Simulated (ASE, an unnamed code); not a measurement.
# Structural relaxation of MgAl2C2 (P-3m1) (90 atoms), part 2 of 3

Wanted: the relaxed structure of MgAl2C2 (P-3m1) (90 atoms) and its electronic structure.

unnamed code; Kohn-Sham DFT, PBE, PAW (set soft_2), plane waves.

So far. Step 2 (Single point at the start): The r.m.s. force component of 1.2 eV/Å and the pressure of 3.0 GPa set the starting point.

## (3) Cell and atoms relaxed

The cell is relaxed with the atoms, since the starting lattice needn't suit this functional.

input.yaml

```yaml
crystal:
  lattice:
    - [10.131, 0.0, 0.0]
    - [-5.0655, 8.7737, 0.0]
    - [0.0, 0.0, 11.634]
  atoms:
    [... the 90 atom lines of step 2 ...]
kpoints:
  mp_grid: { grid: [2, 2, 1] }
hamiltonian:
  xc: pbe
scf:
  occupations: { method: fermi_dirac, width: 0.05 }
output:
  forces: true
relax:
  f_tol: 0.03
  max_steps: 176
  cell: {}
```

Launch:

```bash
dft run input.yaml --threads 4 --pin off --max-ram 8192MiB --backend cpu --events-out ev --progress --plain --runs-dir out
```

Numbers of over 12 decimals in the logs are rounded to 6 here.

Log:

```text
[...]
Crystal: 90 atoms, lattice volume = 1034.104 Å³
Basis set: ecut = 420 eV, 20175 PW (Γ), exchange–correlation on 144×144×160 points (8 copies of the dense FFT grid, shifted against one another)
Bands: 306, of which v1, the nominal top of the filled ones, is band 216 counted from 1 (215 counted from 0)
Symmetry: 1 space group operations
[...]
k-points: 4
[...]
SCF iter   1: F=—  HF=-63008.862798 eV  |F-HF|=—  |Δ(HF+E_count)|=         —  Δρ=1.72e-3  dr2=3.21e-2  ethr=1.77e-3  ⟨swp⟩=6.2  Hψ=5713  notcnv=0  defer=141
[...]
SCF iter   7: F=-63008.859401 eV  HF=-63008.859401 eV  |F-HF|=3.07e-8  |Δ(HF+E_count)|=   1.28e-7  Δρ=2.61e-6  dr2=8.77e-8  ethr=2.31e-11  ⟨swp⟩=2.0  Hψ=3079  notcnv=0
SCF 1 converged in 7 iterations: F = -63008.859401 eV  dr2 = 8.77e-8
[...]
relax step   1: F+E_penalty+E_count = -63008.85940111 eV  Δ(F+E_penalty+E_count) = +0.000e0 eV  max|allowed force component| = 3.391e0 eV/Å  Δτ_max = 0.0000 Å  P = +3.045 GPa  Ω = 1034.104 Å³  (7 SCF iters, dr2 threshold 1.00e-7 eV, accepted)
[...]
relax step   2: F+E_penalty+E_count = -63014.99400823 eV  Δ(F+E_penalty+E_count) = -6.135e0 eV  max|allowed force component| = 1.198e0 eV/Å  Δτ_max = 0.1179 Å  P = +1.703 GPa  Ω = 1023.944 Å³  energy of the carried Pulay correction = +1.282e-2 eV  (6 SCF iters, dr2 threshold 9.00e-6 eV, accepted)
[...]
relax step   3: F+E_penalty+E_count = -63017.79942349 eV  Δ(F+E_penalty+E_count) = -2.805e0 eV  max|allowed force component| = 3.206e-1 eV/Å  Δτ_max = 0.0570 Å  P = +0.298 GPa  Ω = 1046.684 Å³  energy of the carried Pulay correction = -1.570e-2 eV  (6 SCF iters, dr2 threshold 9.00e-6 eV, accepted)
[...]
relax step   4: F+E_penalty+E_count = -63017.95267701 eV  Δ(F+E_penalty+E_count) = -1.533e-1 eV  max|allowed force component| = 3.950e-2 eV/Å  Δτ_max = 0.0273 Å  P = +0.276 GPa  Ω = 1041.533 Å³  energy of the carried Pulay correction = -9.295e-3 eV  (5 SCF iters, dr2 threshold 6.43e-6 eV, accepted)
[...]
relax step   5: F+E_penalty+E_count = -63017.95485708 eV  Δ(F+E_penalty+E_count) = -2.180e-3 eV  max|allowed force component| = 1.749e-3 eV/Å  Δτ_max = 0.0028 Å  P = +0.040 GPa  Ω = 1043.291 Å³  energy of the carried Pulay correction = -1.148e-2 eV  (5 SCF iters, dr2 threshold 4.99e-7 eV, accepted)
[...]
relax step   6: F+E_penalty+E_count = -63017.95453759 eV  Δ(F+E_penalty+E_count) = +3.195e-4 eV  max|allowed force component| = 8.941e-4 eV/Å  Δτ_max = 0.0002 Å  P = +0.003 GPa  Ω = 1043.588 Å³  energy of the carried Pulay correction = -1.186e-2 eV  (5 SCF iters, dr2 threshold 7.71e-9 eV, accepted)
[...]
relax step   7: F+E_penalty+E_count = -63017.96582065 eV  Δ(F+E_penalty+E_count) = -1.128e-2 eV  max|allowed force component| = 8.828e-4 eV/Å  Δτ_max = 0.0000 Å  P = +0.028 GPa  Ω = 1043.588 Å³  stress off target by 3.75e-2 GPa  SCF on the basis re-selected at this cell (its energy is not comparable with the rows above)  (4 SCF iters)
basis re-selected at this cell: Δ(F+E_penalty+E_count) = -1.128e-2 eV, ΔP = +0.025 GPa vs the last step (what re-selecting the basis moved, of the pressure what is left beyond the Pulay correction that the steps carried, after the strain that the cell walked since its last selection, [...]
SCF converged after 4 iterations
Free energy (F): -63017.965821 eV
[...]
Internal energy: -63017.965821 eV  (E = F + TS)
E sigma→0 (E₀):  -63017.965821 eV
Entropy (-TS):   -0.000000 eV (-0.000 meV/atom)
Fermi energy:    9.438084 eV
[...]
--- Forces (eV/Å), atoms counted from 1 ---
  atom   1  Mg     0.00004464     0.00030884     0.00001710
  atom   2  Al     0.00002667    -0.00010756     0.00065749
  atom   3  Al     0.00016281    -0.00023372    -0.00036039
  atom   4  C     -0.00009725     0.00016137     0.00030456
  atom   5  C     -0.00005090    -0.00019812    -0.00040020
  atom   6  Mg     0.00016098    -0.00043428    -0.00014487
  atom   7  Al    -0.00013608    -0.00011518     0.00034547
  atom   8  Al    -0.00000498     0.00035429    -0.00058243
  atom   9  C     -0.00001236    -0.00005633     0.00051853
  atom  10  C      0.00001796     0.00014913    -0.00043983
  atom  11  Mg     0.00003965    -0.00011823    -0.00019521
  atom  12  Al    -0.00012856    -0.00011827     0.00044247
  atom  13  Al     0.00010164     0.00024169    -0.00034111
  atom  14  C      0.00006225    -0.00013313     0.00024731
[...]
atom  89  C      0.00001350     0.00001280     0.00038810
  atom  90  C      0.00001613     0.00004508    -0.00076938
  max |Σ_I F_I| component: 8.05e-6 eV/Å
--- Stress (GPa, compression-positive) ---
        0.037410      -0.000013      -0.000069
       -0.000013       0.037460      -0.000061
       -0.000069      -0.000075       0.009483
  P = ⅓ Tr σ = 0.0281 GPa (0.281 kbar)
--- Relaxed structure (6 steps of the walk, 6 accepted, 1 SCFs on fresh bases) ---
  F+E_penalty+E_count = -63017.96582065 eV   max|allowed force component| = 8.828e-4 eV/Å   (the final SCF, on the basis selected at the relaxed cell)
  cell:  # Å, volume = 1043.5884 Å³
    - [10.174799, 7.93580847635265e-6, 1.3115989189473318e-5]
    - [-5.087393, 8.811609, 9.71190700532393e-6]
    - [1.5061831826111201e-5, 2.1574026375999286e-5, 11.639866]
  atoms:
    - { symbol: Mg, position: [-5.8120755088289116e-8, 1.000000, -0.000190269] }
    - { symbol: Al, position: [0.111121, 0.222240, 0.174846] }
    - { symbol: Al, position: [0.222234, 0.111133, 0.324763] }
    - { symbol: C, position: [0.111119, 0.222237, 0.364698] }
[...]
- { symbol: C, position: [0.888896, 0.777794, 0.634927] }
```

Wall time 2.5 min (4 threads of Arm Neoverse V2, shared host); peak memory 5.6 GiB.

Relaxation path:

| step | energy less that of the first step (eV) | largest force component (eV/Å) | pressure (GPa) | volume (Å³) |
| --- | --- | --- | --- | --- |
| 1 | 0.0000 | 3.3906 | 3.05 | 1034.10 |
| 2 | -6.1346 | 1.1978 | 1.70 | 1023.94 |
| 3 | -8.9400 | 0.3206 | 0.30 | 1046.68 |
| 4 | -9.0933 | 0.0395 | 0.28 | 1041.53 |
| 5 | -9.0955 | 0.0017 | 0.04 | 1043.29 |
| 6 | -9.0951 | 0.0009 | 0.00 | 1043.59 |
| 7* | -9.1064 | 0.0009 | 0.03 | 1043.59 |

Relaxation steps marked * repeat the geometry before them on a plane-wave basis chosen anew for their cell, so energy and pressure can jump there.

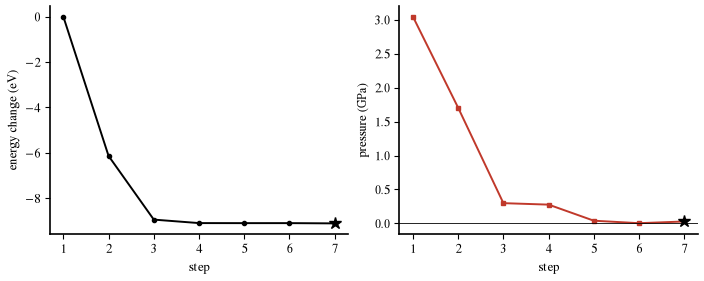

Energy and pressure along the relaxation. Stars mark steps on a basis chosen anew.

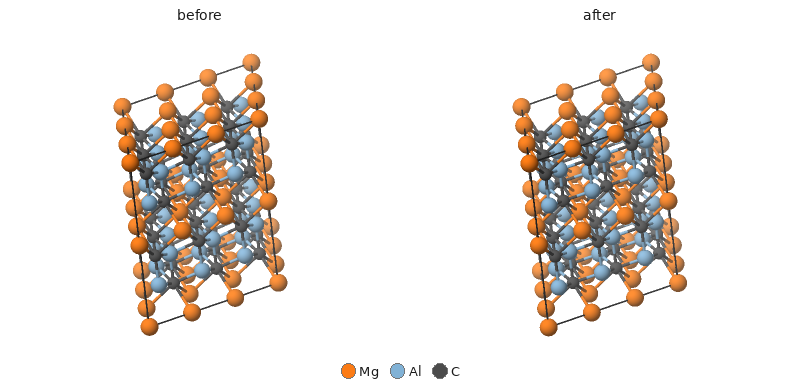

Before and after, at one scale. Bonds to atoms that aren't drawn are left out.

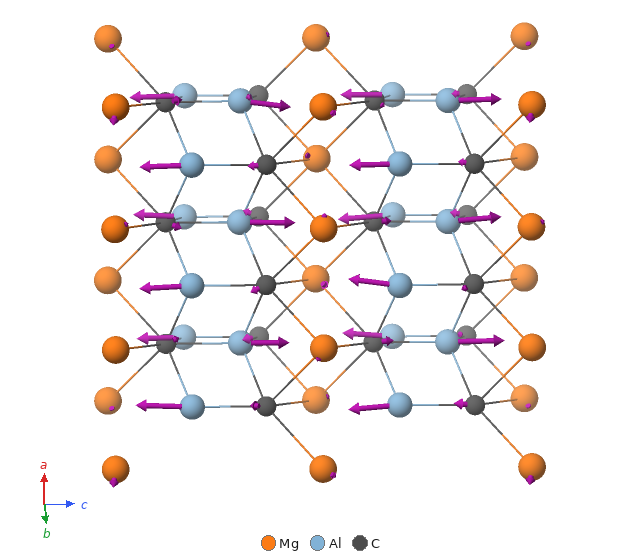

Displacements in the relaxation, exaggerated, measured against the changing cell; the longest in the cell stands for 0.18 Å. Drawn is a slice 4 Å thick, seen along the normal of the ac plane. Bonds to atoms that aren't drawn are left out.

| cell as run | before | after | change |
| --- | --- | --- | --- |
| a (Å) | 10.131 | 10.175 | +0.4 % |
| b (Å) | 10.131 | 10.175 | +0.4 % |
| c (Å) | 11.634 | 11.640 | +0.1 % |
| volume (Å³/atom) | 11.49 | 11.60 | +0.9 % |

The atoms that moved most (Å, as changes of fractional coordinates times the final cell):

| atom | dx | dy | dz | length |
| --- | --- | --- | --- | --- |
| Al28 | 0.005 | 0.016 | 0.176 | 0.177 |
| Al22 | 0.005 | -0.014 | -0.175 | 0.176 |
| Al37 | -0.017 | 0.004 | -0.173 | 0.174 |
| Al18 | -0.013 | 0.001 | 0.173 | 0.174 |
| Al53 | -0.001 | 0.015 | 0.171 | 0.172 |
| Al47 | -0.014 | -0.009 | -0.170 | 0.171 |
| Al72 | -0.005 | -0.006 | -0.170 | 0.170 |
| Al67 | 0.007 | -0.007 | -0.168 | 0.168 |

The relaxation changed the energy by -101 meV/atom, and atoms moved by 0.10 Å r.m.s., 0.18 Å at most.

## (4) Distances and neighbours after relaxation

Bonds before and after, by the cutoffs listed below:

| pair | bonds before | bonds after | mean before (Å) | mean after (Å) | spread before (Å) | spread after (Å) |
| --- | --- | --- | --- | --- | --- | --- |
| Al-C | 144 | 144 | 2.062 | 2.062 | 0.017 | 0.085 |
| C-Mg | 108 | 108 | 2.486 | 2.512 | 0.015 | 0.000 |

Density 2.93 g/cm³, 11.60 Å³ an atom.

g(r), total and by pair (bins of 0.2 Å):

| r (Å) | total | Al-Al | Al-C | Al-Mg | C-C | C-Mg | Mg-Mg |
| --- | --- | --- | --- | --- | --- | --- | --- |
| 2.00 | 2.70 | 0.00 | 8.45 | 0.00 | 0.00 | 0.00 | 0.00 |
| 2.20 | 0.74 | 0.00 | 2.33 | 0.00 | 0.00 | 0.00 | 0.00 |
| 2.40 | 0.00 | 0.00 | 0.00 | 0.00 | 0.00 | 0.00 | 0.00 |
| 2.60 | 2.54 | 5.00 | 0.00 | 0.00 | 0.00 | 10.85 | 0.00 |
| 2.80 | 1.39 | 0.00 | 0.00 | 8.65 | 0.00 | 0.00 | 0.00 |
| 3.00 | 0.00 | 0.00 | 0.00 | 0.00 | 0.00 | 0.00 | 0.00 |
| 3.20 | 0.00 | 0.00 | 0.00 | 0.00 | 0.00 | 0.00 | 0.00 |
| 3.40 | 2.93 | 6.10 | 0.00 | 0.00 | 9.20 | 0.00 | 12.15 |
| 3.60 | 0.28 | 0.00 | 0.88 | 0.00 | 0.00 | 0.00 | 0.00 |
| 3.80 | 0.40 | 0.00 | 0.00 | 0.00 | 2.50 | 0.00 | 0.00 |
| 4.00 | 2.08 | 0.00 | 6.51 | 0.00 | 0.00 | 0.00 | 0.00 |
| 4.20 | 1.53 | 1.90 | 0.00 | 3.79 | 0.00 | 3.88 | 0.00 |
| 4.40 | 0.56 | 0.00 | 0.00 | 3.54 | 0.00 | 0.00 | 0.00 |
| 4.60 | 0.78 | 1.69 | 0.00 | 0.00 | 0.00 | 3.17 | 0.00 |
| 4.80 | 0.25 | 0.00 | 0.00 | 0.00 | 1.55 | 0.00 | 0.00 |
| 5.00 | 1.11 | 0.00 | 2.79 | 0.00 | 1.37 | 0.00 | 0.00 |
| 5.20 | 0.81 | 0.00 | 2.54 | 0.00 | 0.00 | 0.00 | 0.00 |
| 5.40 | 1.50 | 2.31 | 0.00 | 2.35 | 0.00 | 4.71 | 0.00 |
| 5.60 | 0.89 | 1.07 | 0.00 | 4.46 | 0.00 | 0.00 | 0.00 |
| 5.80 | 2.07 | 2.69 | 1.05 | 0.00 | 4.72 | 2.08 | 5.35 |
| 6.00 | 0.30 | 0.00 | 0.00 | 0.00 | 1.88 | 0.00 | 0.00 |
| 6.20 | 0.56 | 0.00 | 1.76 | 0.00 | 0.00 | 0.00 | 0.00 |
| 6.40 | 0.54 | 0.00 | 0.00 | 3.35 | 0.00 | 0.00 | 0.00 |
| 6.60 | 1.26 | 1.60 | 1.59 | 0.00 | 0.00 | 3.10 | 0.00 |
| 6.80 | 2.29 | 4.57 | 1.47 | 0.00 | 4.57 | 0.00 | 9.15 |
| 7.00 | 0.44 | 0.00 | 1.39 | 0.00 | 0.00 | 0.00 | 0.00 |
| 7.20 | 1.07 | 1.31 | 1.36 | 0.00 | 0.00 | 2.65 | 0.00 |
| 7.40 | 1.01 | 0.00 | 1.86 | 2.58 | 0.00 | 0.00 | 0.00 |

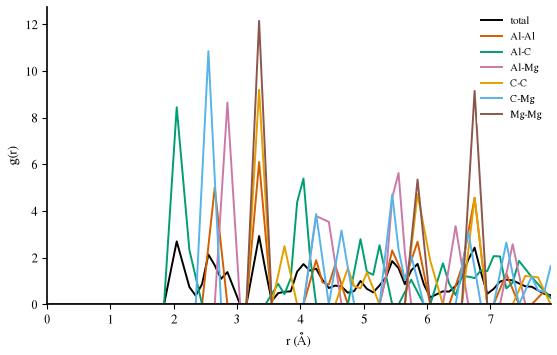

Pair distribution functions, lightly smoothed.

Bonds by pair of elements; cutoffs follow the first minimum of g(r), held within bounds set by covalent radii, and pairs that aren't listed don't count as bonded:

| pair A-B | cutoff (Å) | bonds | mean length (Å) | spread (Å) | shortest (Å) | B about A | A about B |
| --- | --- | --- | --- | --- | --- | --- | --- |
| Al-C | 2.62 | 144 | 2.06 | 0.085 | 2.01 | 4 | 4 |
| C-Mg | 2.89 | 108 | 2.51 | 0 | 2.51 | 3 | 6 |

How many atoms have how many bonded neighbours:

| element | mean | 4 | 6 | 7 |
| --- | --- | --- | --- | --- |
| Al | 4 | 36 | 0 | 0 |
| C | 7 | 0 | 0 | 36 |
| Mg | 6 | 0 | 18 | 0 |

Bond angles, per cent of each kind in bins of 5°:

| angle (°) | Al-C-Mg | C-Mg-C | C-Al-C | Al-C-Al | Mg-C-Mg |
| --- | --- | --- | --- | --- | --- |
| 75–80 | 50.0 | 0.0 | 0.0 | 50.0 | 0.0 |
| 80–85 | 0.0 | 40.0 | 0.0 | 0.0 | 100.0 |
| 85–90 | 0.0 | 0.0 | 0.0 | 0.0 | 0.0 |
| 90–95 | 0.0 | 0.0 | 0.0 | 0.0 | 0.0 |
| 95–100 | 0.0 | 40.0 | 0.0 | 0.0 | 0.0 |
| 100–105 | 0.0 | 0.0 | 50.0 | 0.0 | 0.0 |
| 105–110 | 0.0 | 0.0 | 0.0 | 0.0 | 0.0 |
| 110–115 | 0.0 | 0.0 | 50.0 | 50.0 | 0.0 |
| 115–120 | 0.0 | 0.0 | 0.0 | 0.0 | 0.0 |
| 120–125 | 0.0 | 0.0 | 0.0 | 0.0 | 0.0 |
| 125–130 | 25.0 | 0.0 | 0.0 | 0.0 | 0.0 |
| 130–135 | 0.0 | 0.0 | 0.0 | 0.0 | 0.0 |
| 135–140 | 0.0 | 0.0 | 0.0 | 0.0 | 0.0 |
| 140–145 | 0.0 | 0.0 | 0.0 | 0.0 | 0.0 |
| 145–150 | 0.0 | 0.0 | 0.0 | 0.0 | 0.0 |
| 150–155 | 25.0 | 0.0 | 0.0 | 0.0 | 0.0 |
| 155–160 | 0.0 | 0.0 | 0.0 | 0.0 | 0.0 |
| 160–165 | 0.0 | 0.0 | 0.0 | 0.0 | 0.0 |
| 165–170 | 0.0 | 0.0 | 0.0 | 0.0 | 0.0 |
| 170–175 | 0.0 | 0.0 | 0.0 | 0.0 | 0.0 |
| 175–180 | 0.0 | 20.0 | 0.0 | 0.0 | 0.0 |

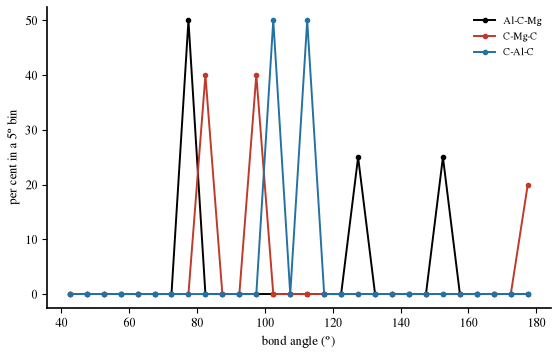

Distributions of the most common bond angles.

Bond angles (no mean is given where the spread exceeds 20°):

| angle | count | mean (°) | spread (°) |
| --- | --- | --- | --- |
| Al-C-Mg | 432 | - | - |
| C-Mg-C | 270 | - | - |
| C-Al-C | 216 | 109 | 5.7 |
| Al-C-Al | 216 | 95.7 | 19.1 |
| Mg-C-Mg | 108 | 84.9 | 0 |

Counting bonds as in the table, all Al atoms have 4, all C atoms have 7 and all Mg atoms have 6 bonded neighbours.

(Part 2 of 3 ends here.)

[Logs are printed without paths, hosts, clocks, repeated set-up lines and the standing remarks that a program may print on its own settings, such as how far it seeks lower states.]

[Hosts, paths, dates, database ids (printed as entryN), source tags and the programs' standing remarks are cut or masked in the printed files.]
